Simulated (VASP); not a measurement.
# A VASP study of GaS (PBEsol + D3(BJ)): structure first, properties next, part 4 of 7

Aim: relax GaS with PBEsol + D3(BJ), compute its properties on that cell and hold them against experiment. The start is a cell from a database of measured crystal structures.

VASP 6.6.1, plane waves and PAW; the level of theory is named at each step.

So far, least gap on mesh and path (eV): step 5 (band structure (PBEsol + D3(BJ))) 1.28. The relaxed cell has a = 3.532, c = 14.994 Å (conventional setting).

## 7. Vibrations at Γ (PBEsol + D3(BJ))

Level of this step: PBEsol with D3(BJ); plane waves and PAW (Ga_d, S) (VASP).

Zone-centre modes test whether the atoms sit at a minimum within this cell. IBRION = 6 takes the force constants from differences of forces between displaced cells, so the forces must be tight.

INCAR

```
SYSTEM = GaS
PREC = Accurate
ENCUT = 400
EDIFF = 1E-08
NELM = 100
ISMEAR = 0
SIGMA = 0.05
LREAL = .FALSE.
ALGO = Normal
GGA = PS
IVDW = 12
NBANDS = 47
LORBIT = 11
LWAVE = .FALSE.
LCHARG = .FALSE.
KPAR = 4
IBRION = 6
NFREE = 2
POTIM = 0.015
ISIF = 2
NSW = 1
```

POSCAR

```
GaS
1.0
    3.5318761398      0.0000000000      0.0000000000
   -1.7659380699      3.0586944601      0.0000000000
    0.0000000000      0.0000000000     14.9942721555
Ga S
4 4
Direct
    0.3333333333      0.6666666667      0.1694662633
    0.6666666667      0.3333333333      0.6694662633
    0.3333333333      0.6666666667      0.3305337367
    0.6666666667      0.3333333333      0.8305337367
    0.3333333333      0.6666666667      0.5967427434
    0.6666666667      0.3333333333      0.0967427434
    0.3333333333      0.6666666667      0.9032572566
    0.6666666667      0.3333333333      0.4032572566
```

KPOINTS

```
Automatic mesh
0
Gamma
6 6 2
0 0 0
```

Potentials, in the order of the species: Ga_d and S (PBE family, release 64).

Launch:

```bash
> mpirun -np 4 vasp_std
```

What it wrote:

```text
[... set-up lines as in an earlier step ...]
 entering main loop
       N       E                     dE             d eps       ncg     rms          rms(c)
[... 14 cycles as in an earlier step ...]
DAV:  15    -0.360851984382E+02   -0.34389E-06   -0.34426E-06  1743   0.918E-03    0.521E-03
DAV:  16    -0.360851986017E+02   -0.16346E-06   -0.51798E-07  1634   0.403E-03    0.263E-03
DAV:  17    -0.360851986465E+02   -0.44785E-07   -0.86692E-08  1535   0.235E-03    0.173E-03
DAV:  18    -0.360851986578E+02   -0.11265E-07   -0.32718E-08  1299   0.782E-04    0.105E-03
DAV:  19    -0.360851986100E+02    0.47707E-07   -0.10748E-08   905   0.828E-04    0.344E-04
DAV:  20    -0.360851986127E+02   -0.26830E-08   -0.23634E-09   924   0.377E-04
   1 F= -.38141317E+02 E0= -.38141317E+02  d E =-.309075E-12
 Found     4 degrees of freedom:
 Finite differences POTIM= 0.01500 DOF=   4
 bond charge predicted
       N       E                     dE             d eps       ncg     rms          rms(c)
DAV:   1    -0.360823529464E+02    0.28457E-02   -0.84196E-01  3956   0.383E+00    0.125E-01
DAV:   2    -0.360843686780E+02   -0.20157E-02   -0.20252E-02  5508   0.693E-01    0.277E-02
DAV:   3    -0.360843856469E+02   -0.16969E-04   -0.28540E-04  4998   0.160E-01    0.173E-02
DAV:   4    -0.360843841109E+02    0.15360E-05   -0.53447E-05  5131   0.168E-01    0.624E-03
DAV:   5    -0.360843841966E+02   -0.85738E-07   -0.13349E-05  4881   0.726E-02    0.398E-03
DAV:   6    -0.360843848509E+02   -0.65429E-06   -0.75705E-06  5978   0.179E-02    0.394E-03
DAV:   7    -0.360843849140E+02   -0.63106E-07   -0.11246E-06  4602   0.539E-03    0.205E-03
DAV:   8    -0.360843848856E+02    0.28456E-07   -0.67919E-08  4945   0.150E-02    0.250E-04
DAV:   9    -0.360843848884E+02   -0.28831E-08   -0.39476E-08  3754   0.157E-03
   2 F= -.38140503E+02 E0= -.38140503E+02  d E =-.304771E-12
[...]
3 F= -.38140503E+02 E0= -.38140503E+02  d E =-.332957E-12
[...]
4 F= -.38139514E+02 E0= -.38139514E+02  d E =-.660289E-13
[...]
5 F= -.38139559E+02 E0= -.38139559E+02  d E =-.282545E-11
[...]
6 F= -.38140493E+02 E0= -.38140493E+02  d E =-.334457E-12
[...]
7 F= -.38140492E+02 E0= -.38140492E+02  d E =-.300760E-12
[...]
8 F= -.38140147E+02 E0= -.38140147E+02  d E =-.788134E-12
 Finite differences progress:
  Degree of freedom:   4/  4
  Displacement:        1/  2
  Total:               7/  8
 bond charge predicted
       N       E                     dE             d eps       ncg     rms          rms(c)
DAV:   1    -0.360800563085E+02    0.39940E-02   -0.94601E-01  1500   0.258E+00    0.427E-01
DAV:   2    -0.360842307177E+02   -0.41744E-02   -0.51249E-02  1714   0.114E+00    0.137E-01
DAV:   3    -0.360842931005E+02   -0.62383E-04   -0.27805E-03  1746   0.306E-01    0.997E-02
DAV:   4    -0.360842271497E+02    0.65951E-04   -0.28921E-04  1904   0.389E-01    0.553E-02
DAV:   5    -0.360842173115E+02    0.98382E-05   -0.10554E-04  2016   0.111E-01    0.201E-02
DAV:   6    -0.360842172183E+02    0.93165E-07   -0.35951E-05  1715   0.502E-02    0.134E-02
DAV:   7    -0.360842167455E+02    0.47284E-06   -0.14826E-05  1587   0.363E-02    0.112E-02
DAV:   8    -0.360842168141E+02   -0.68569E-07   -0.22121E-06  1643   0.148E-02    0.605E-03
DAV:   9    -0.360842167507E+02    0.63374E-07   -0.62952E-07  1825   0.193E-02    0.397E-03
DAV:  10    -0.360842166612E+02    0.89520E-07   -0.54661E-07  1590   0.173E-02    0.298E-03
DAV:  11    -0.360842166715E+02   -0.10303E-07   -0.13312E-07  1769   0.264E-03    0.216E-03
DAV:  12    -0.360842166834E+02   -0.11960E-07   -0.58375E-08  1541   0.329E-03    0.904E-04
DAV:  13    -0.360842166916E+02   -0.81582E-08   -0.10959E-08  1027   0.966E-04
   9 F= -.38140358E+02 E0= -.38140358E+02  d E =-.295153E-12
 Finite differences progress:
  Degree of freedom:   4/  4
  Displacement:        2/  2
  Total:               8/  8
```

Wall time 3.1 min (4 MPI ranks of Intel Xeon 6975P-C (Granite Rapids), shared host); peak memory 1.7 GiB.

Parts of OUTCAR (step 7):

```text
   NELECT =      76.0000    total number of electrons

 Edisp (eV)   -2.05610

 E-fermi :   4.8099

 k-point     1 :       0.0000    0.0000    0.0000
  band No.  band energies     occupation
    ...
     34       3.0271      2.00000
     35       3.0271      2.00000
     36       3.1378      2.00000
     37       3.1378      2.00000
     38       4.5808      2.00000
     39       6.3349      0.00000
     40       7.0946      0.00000
     41       7.3813      0.00000
     42       7.6898      0.00000
     43       9.1118      0.00000
    ...

 Edisp (eV)   -2.05614

  Total      -0.17580    -0.17580    -0.14766     0.00000    -0.00000     0.00000
  in kB      -1.73887    -1.73887    -1.46048     0.00000    -0.00000     0.00000
  external pressure =       -1.65 kB  Pullay stress =        0.00 kB

 POSITION                                       TOTAL-FORCE (eV/Angst)
 -----------------------------------------------------------------------------------
     -0.00000      2.03913      2.54102        -0.000000      0.000000      0.002373
      1.76594      1.01956     10.03816         0.000000      0.000000     -0.131018
     -0.00000      2.03913      4.95611        -0.000000     -0.000000      0.001942
      1.76594      1.01956     12.45325         0.000000      0.000000     -0.000102
     -0.00000      2.03913      8.93272        -0.000000      0.000000      0.134502
      1.76594      1.01956      1.45059        -0.000000      0.000000     -0.010567
     -0.00000      2.03913     13.54369         0.000000      0.000000      0.004043
      1.76594      1.01956      6.04655         0.000000     -0.000000     -0.001174
 -----------------------------------------------------------------------------------
    total drift:                                0.000000     -0.000000      0.000302

  FREE ENERGIE OF THE ION-ELECTRON SYSTEM (eV)
  ---------------------------------------------------
  free  energy   TOTEN  =       -38.1403581267 eV

  energy  without entropy=      -38.1403581267  energy(sigma->0) =      -38.14035813

 Eigenvectors and eigenvalues of the dynamical matrix
 ----------------------------------------------------

   1 f  =   11.050548 THz    69.432638 2PiTHz  368.606591 cm-1    45.701372 meV
             X         Y         Z           dx          dy          dz
     -0.000000  2.039130  2.541023    -0.000000    0.000000    0.360152
      1.765938  1.019565 10.038159    -0.000000   -0.000000    0.360152
     -0.000000  2.039130  4.956113    -0.000000   -0.000000   -0.360152
      1.765938  1.019565 12.453249    -0.000000   -0.000000   -0.360152
     -0.000000  2.039130  8.947723     0.000000    0.000000   -0.346829
      1.765938  1.019565  1.450587     0.000000   -0.000000   -0.346829
     -0.000000  2.039130 13.543685     0.000000    0.000000    0.346829
      1.765938  1.019565  6.046549     0.000000    0.000000    0.346829

   2 f  =   10.992940 THz    69.070682 2PiTHz  366.685021 cm-1    45.463128 meV
             X         Y         Z           dx          dy          dz
     -0.000000  2.039130  2.541023    -0.000000    0.000000   -0.370090
      1.765938  1.019565 10.038159    -0.000000   -0.000000    0.370090
     -0.000000  2.039130  4.956113    -0.000000    0.000000    0.370090
      1.765938  1.019565 12.453249    -0.000000   -0.000000   -0.370090
     -0.000000  2.039130  8.947723     0.000000    0.000000   -0.336204
      1.765938  1.019565  1.450587     0.000000   -0.000000    0.336204
     -0.000000  2.039130 13.543685     0.000000    0.000000    0.336204
      1.765938  1.019565  6.046549     0.000000   -0.000000   -0.336204

   3 f  =   10.297027 THz    64.698126 2PiTHz  343.471836 cm-1    42.585061 meV
             X         Y         Z           dx          dy          dz
     -0.000000  2.039130  2.541023    -0.000000    0.000000   -0.268305
      1.765938  1.019565 10.038159     0.000000   -0.000000    0.268305
     -0.000000  2.039130  4.956113    -0.000000   -0.000000   -0.268305
[...]
-0.000000  2.039130  4.956113     0.277337    0.000004    0.000000
      1.765938  1.019565 12.453249    -0.277337   -0.000004   -0.000000
     -0.000000  2.039130  8.947723     0.416034    0.000006   -0.000000
      1.765938  1.019565  1.450587    -0.416034   -0.000006    0.000000
     -0.000000  2.039130 13.543685     0.416034    0.000006   -0.000000
      1.765938  1.019565  6.046549    -0.416034   -0.000006    0.000000

   7 f  =    8.926224 THz    56.085121 2PiTHz  297.746790 cm-1    36.915880 meV
             X         Y         Z           dx          dy          dz
     -0.000000  2.039130  2.541023    -0.000004    0.281229   -0.000000
      1.765938  1.019565 10.038159    -0.000004    0.281229   -0.000000
     -0.000000  2.039130  4.956113    -0.000004    0.281229    0.000000
      1.765938  1.019565 12.453249    -0.000004    0.281229   -0.000000
     -0.000000  2.039130  8.947723     0.000006   -0.413413   -0.000000
      1.765938  1.019565  1.450587     0.000006   -0.413413    0.000000
     -0.000000  2.039130 13.543685     0.000006   -0.413413    0.000000
      1.765938  1.019565  6.046549     0.000006   -0.413413    0.000000

   8 f  =    8.926224 THz    56.085121 2PiTHz  297.746790 cm-1    36.915880 meV
             X         Y         Z           dx          dy          dz
     -0.000000  2.039130  2.541023    -0.281229   -0.000004   -0.000000
      1.765938  1.019565 10.038159    -0.281229   -0.000004   -0.000000
     -0.000000  2.039130  4.956113    -0.281229   -0.000004   -0.000000
      1.765938  1.019565 12.453249    -0.281229   -0.000004   -0.000000
     -0.000000  2.039130  8.947723     0.413413    0.000006    0.000000
      1.765938  1.019565  1.450587     0.413413    0.000006   -0.000000
     -0.000000  2.039130 13.543685     0.413413    0.000006   -0.000000
      1.765938  1.019565  6.046549     0.413413    0.000006   -0.000000

   9 f  =    8.818484 THz    55.408169 2PiTHz  294.152964 cm-1    36.470303 meV
             X         Y         Z           dx          dy          dz
     -0.000000  2.039130  2.541023    -0.000010    0.265328    0.000000
      1.765938  1.019565 10.038159    -0.000010    0.265328   -0.000000
     -0.000000  2.039130  4.956113     0.000010   -0.265328   -0.000000
      1.765938  1.019565 12.453249     0.000010   -0.265328   -0.000000
     -0.000000  2.039130  8.947723     0.000016   -0.423793    0.000000
      1.765938  1.019565  1.450587     0.000016   -0.423793   -0.000000
     -0.000000  2.039130 13.543685    -0.000016    0.423793   -0.000000
      1.765938  1.019565  6.046549    -0.000016    0.423793   -0.000000

  10 f  =    8.818484 THz    55.408169 2PiTHz  294.152964 cm-1    36.470303 meV
             X         Y         Z           dx          dy          dz
     -0.000000  2.039130  2.541023     0.265328    0.000010    0.000000
      1.765938  1.019565 10.038159     0.265328    0.000010    0.000000
     -0.000000  2.039130  4.956113    -0.265328   -0.000010    0.000000
      1.765938  1.019565 12.453249    -0.265328   -0.000010   -0.000000
     -0.000000  2.039130  8.947723    -0.423793   -0.000016    0.000000
      1.765938  1.019565  1.450587    -0.423793   -0.000016    0.000000
     -0.000000  2.039130 13.543685     0.423793    0.000016    0.000000
      1.765938  1.019565  6.046549     0.423793    0.000016    0.000000

  11 f  =    8.781391 THz    55.175108 2PiTHz  292.915679 cm-1    36.316899 meV
             X         Y         Z           dx          dy          dz
     -0.000000  2.039130  2.541023     0.000000   -0.269743   -0.000000
      1.765938  1.019565 10.038159    -0.000000    0.269743    0.000000
     -0.000000  2.039130  4.956113    -0.000000    0.269743   -0.000000
      1.765938  1.019565 12.453249     0.000000   -0.269743    0.000000
    [... 144 further lines ...]
      1.765938  1.019565  1.450587     0.057476    0.275293    0.000000
     -0.000000  2.039130 13.543685     0.057476    0.275293    0.000000
      1.765938  1.019565  6.046549     0.057476    0.275293    0.000000

 ELASTIC MODULI CONTR FROM IONIC RELAXATION (kBar)
 Direction    XX          YY          ZZ          XY          YZ          ZX
 --------------------------------------------------------------------------------
 XX        -382.0979   -104.5680   -217.9537      0.0000      0.0000      0.0000
 YY        -104.5680   -382.0979   -217.9537     -0.0000     -0.0000     -0.0000
 ZZ        -217.9537   -217.9537   -870.3289     -0.0000      0.0000     -0.0000
 XY           0.0000     -0.0000     -0.0000   -138.7649     -0.0000      0.0000
 YZ           0.0000     -0.0000      0.0000     -0.0000   -436.0647      0.0000
 ZX           0.0000     -0.0000     -0.0000      0.0000      0.0000   -436.0648
 --------------------------------------------------------------------------------

[... 9 parts as in an earlier step ...]

[... 8 further parts left out ...]
```

CONTCAR:

```
GaS
   1.00000000000000
     3.5318761398000000    0.0000000000000000    0.0000000000000000
    -1.7659380699000000    3.0586944600999999    0.0000000000000000
     0.0000000000000000    0.0000000000000000   14.9942721554999991
  Ga              S
     4     4
Direct
     0.3333333332999970    0.6666666667000030    0.1694662633000021
     0.6666666667000030    0.3333333332999970    0.6694662633000021
     0.3333333332999970    0.6666666667000030    0.3305337366999979
     0.6666666667000030    0.3333333332999970    0.8305337366999979
     0.3333333332999970    0.6666666667000031    0.5957423613978302
     0.6666666667000030    0.3333333332999970    0.0967427434000001
     0.3333333332999970    0.6666666667000030    0.9032572565999999
     0.6666666667000030    0.3333333332999970    0.4032572565999999
```

The last energy, forces, stress and levels in OUTCAR belong to the last displaced cell, not to the cell of POSCAR.

Numbers from this step:

- bands: 47
- irreducible k-points: 14
- pressure of the cell: -0.04566 GPa
- largest force of the cell: 0.007376 eV/Å

Transverse limit, no LO-TO splitting. The modes at Γ (shares of kinetic energy by element, %):

| mode | frequency (cm⁻¹) | symmetry | Ga % | S % |
| --- | --- | --- | --- | --- |
| 1 | -0.4 | acoustic | 68 | 32 |
| 2 | -0.4 | acoustic | 68 | 32 |
| 3 | 0.0 | acoustic | 69 | 31 |
| 4 | 31.0 | E2g | 69 | 31 |
| 5 | 31.0 | E2g | 69 | 31 |
| 6 | 56.4 | Bg | 71 | 29 |
| 7 | 68.2 | E2u | 71 | 29 |
| 8 | 68.2 | E2u | 71 | 29 |
| 9 | 72.5 | E1g | 72 | 28 |
| 10 | 72.5 | E1g | 72 | 28 |
| 11 | 182.9 | Bu | 45 | 55 |
| 12 | 195.1 | A1g | 48 | 52 |
| 13 | 292.9 | E2u | 29 | 71 |
| 14 | 292.9 | E2u | 29 | 71 |
| 15 | 294.2 | E1g | 28 | 72 |
| 16 | 294.2 | E1g | 28 | 72 |
| 17 | 297.7 | E1u | 32 | 68 |
| 18 | 297.7 | E1u | 32 | 68 |
| 19 | 298.9 | E2g | 31 | 69 |
| 20 | 298.9 | E2g | 31 | 69 |
| 21 | 323.5 | A2u | 31 | 69 |
| 22 | 343.5 | Bg | 29 | 71 |
| 23 | 366.7 | Bu | 55 | 45 |
| 24 | 368.6 | A1g | 52 | 48 |

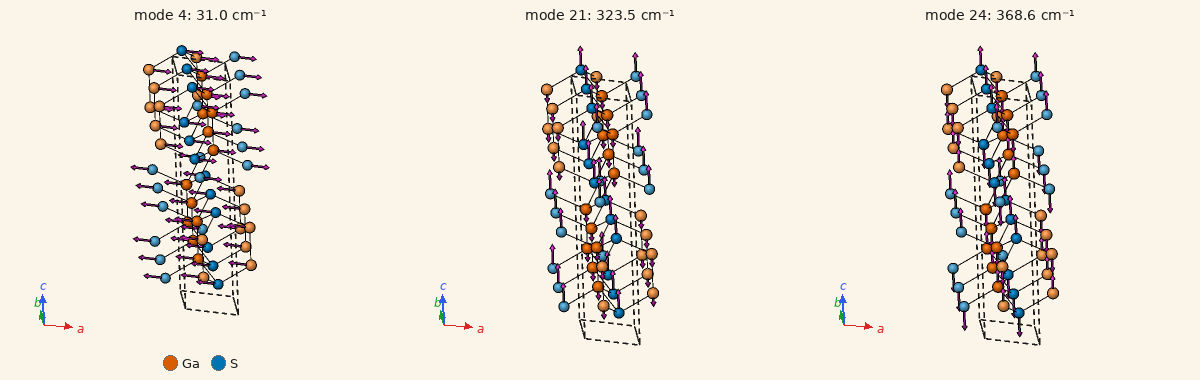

Displacement patterns of modes 4, 21 and 24 at Γ; arrows are exaggerated. 1×3×1 cells are drawn. Some periodic images of atoms are drawn too.

The three acoustic modes lie within 0.4 cm⁻¹ of zero, and all others are real. By the characters of their eigenvectors the optical modes sort into (cm⁻¹) Raman active: E2g 31, E1g 72, A1g 195, E1g 294, E2g 299, A1g 369; infrared active: E1u 298, A2u 324; silent: Bg 56, E2u 68, Bu 183, E2u 293, Bg 343, Bu 367. B labels carry no number here, since it depends on the setting of the axes. With a centre of inversion no mode is active in both.

(Continued in part 5 of 7.)

[Lines on the potential files, build, host, timing and source positions are cut from VASP's logs without a mark.]

[Logs are printed without paths, hosts, clocks, repeated set-up lines and the standing remarks that a program may print on its own settings, such as how far it seeks lower states.]

[Hosts, paths, dates, database ids (printed as entryN), source tags and the programs' standing remarks are cut or masked in the printed files.]

[A measured line is paired with the nearest computed mode of its activity, which favours agreement.]

[In band tables of VASP the shares of atoms and orbitals are scaled to a sum of 1 inside the atoms' spheres.]
